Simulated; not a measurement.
# Magnetic order in a calculation of FeO

Wuestite (FeO), cubic, space group Fm3̄m (No. 225). Collinear spins, PBE+U. Red arrows stand for moments up, blue ones for moments down; the arrows' direction in space is only a way to draw them. Other atoms are drawn small. Thin lines mark a cell that repeats in the calculation.

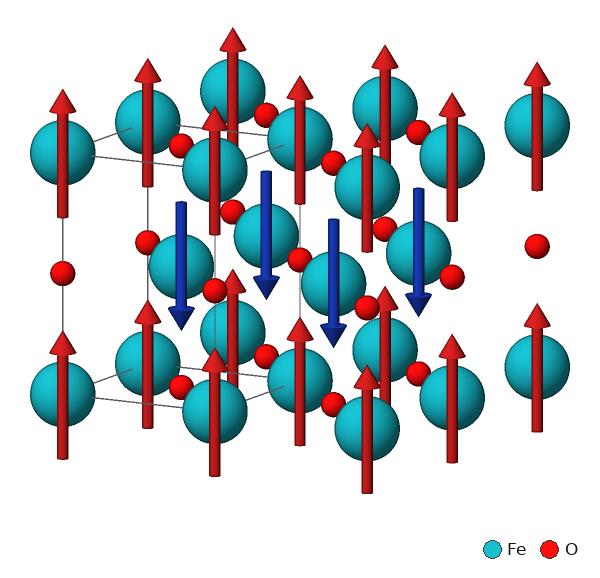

The Fe atoms carry 3.47 μB each, as the program attributes them to the atoms. Counted once each, as many moments point up as down, so the order is antiferromagnetic; the picture shows some atoms more than once. Seen from any one Fe atom, of the 12 Fe at 3.05 Å, 4 are parallel and 8 antiparallel; all six Fe at 4.31 Å are parallel; of the 24 Fe at 5.28 Å, 8 are parallel and 16 antiparallel. One run doesn't tell whether another order has a lower energy.

Cost of the run (SCF, PBE+U, spin-polarised, FeO, 4 atoms, k-mesh 10×5×10, cutoff 420 eV): 9.3 s of wall time on 4 threads of Intel Xeon Platinum 8488C (Sapphire Rapids), shared host.
